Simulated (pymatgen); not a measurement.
# K₂P₃: powder lines of still and of vibrating atoms

K₂P₃, orthorhombic, space group Fmmm (No. 69), with a = 8.600 Å, b = 9.354 Å and c = 14.260 Å (computed by DFT). The lines were computed for Cu Kα radiation (1.5418 Å) by kinematic theory, once with the atoms at rest and then with B factors that average 1.03 Å², 2.06 Å² and 4.12 Å². Each pattern is scaled to its strongest line; the right panel compares each line with its height for atoms at rest, relative to the line at the lowest angle.

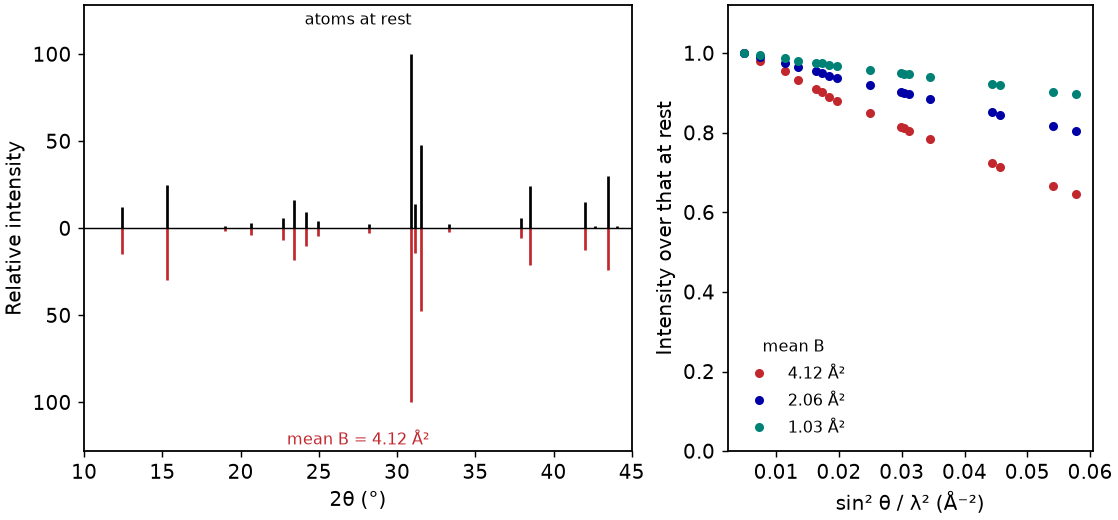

Thermal motion leaves every line where it is and weakens it by exp(−2B sin² θ/λ²), the more the higher the angle. (206) at 43.51°, the line at the highest angle that all runs share, keeps 65 % of its intensity when B averages 4.12 Å², measured against (002) at 12.41°. The formula with that mean B gives 65 %. The structure is taken as given: this run doesn't tell whether it is the form that the compound takes at room conditions.

What the underlying runs cost (pymatgen, X-ray powder pattern, K2P3): 4 runs, 1.6 to 1.7 s each, on 1 thread of Arm Neoverse V1, shared host.
